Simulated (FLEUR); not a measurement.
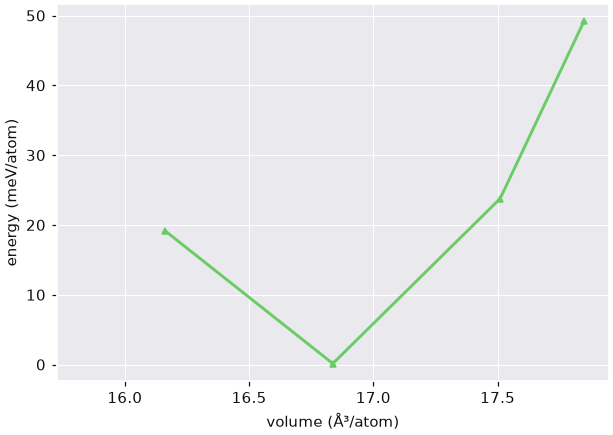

The picture above shows the energy against volume for TaW, space group Cmmm (No. 65).

Cell as given: a = 2.816 Å, b = 2.816 Å, c = 4.521 Å, α = 90.00°, β = 90.00°, γ = 110.04°; 2 atoms.

Method: all-electron LAPW DFT, no spin polarisation; energies at scaled volumes of the given cell, shape and fractions fixed, counted from the fit's minimum, third-order Birch-Murnaghan fit (FLEUR MaX-R8.1 (later development tree)). Level: r2SCAN.

- k mesh: 10×10×6
- occupations: Fermi–Dirac
- smearing width: 0.05 eV
- potentials: all electron
- program settings: basis FLAPW, kmax 4.15 1/bohr

The point at volume 15.83 Å³/atom is left out of the plot. What does the calculation give there?

```json
{"volume (Å³/atom)": "15.83", "energy (meV/atom)": "47.23"}
```

Caveats: shape and atomic fractions are frozen while scaling, which makes layered, chain and framework solids too stiff.
